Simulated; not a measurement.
# Relaxation around an H interstitial in AlGaN₂

An H interstitial in AlGaN₂, a crystal with space group P3m1: neutral, in a supercell of 73 atoms whose total spin moment was set to 1 μB. The atoms were relaxed with PBEsol.

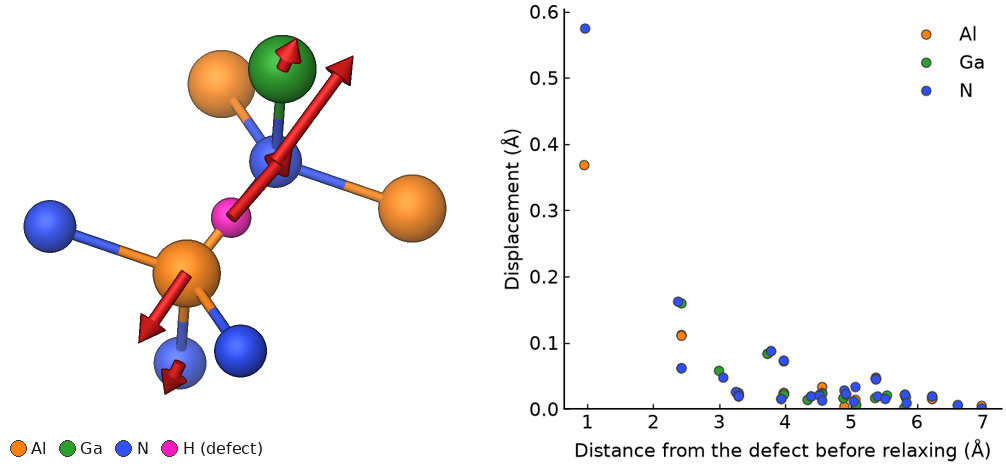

Left: the surroundings of the defect before relaxing, with arrows 3 times as long as the displacements. Right: how far each other atom moves.

The nearest neighbours of the H atom are one Al and one N. Their distance from it grows from 0.95 to 1.42 Å on average. They don't all do so alike: afterwards they lie between 1.10 and 1.75 Å away. H itself leaves the site's centre by 0.44 Å. The largest displacement of another atom is 0.57 Å; beyond 4.7 Å, half the shortest distance between a defect and its periodic image, no atom moves by more than 0.05 Å.

Cost of the run (relaxation of atoms, PBEsol, spin-polarised, Al18Ga18HN36, 73 atoms, k-mesh 1×1×1, cutoff 420 eV): 4.5 min of wall time on 4 threads of Arm Neoverse V1, shared host.
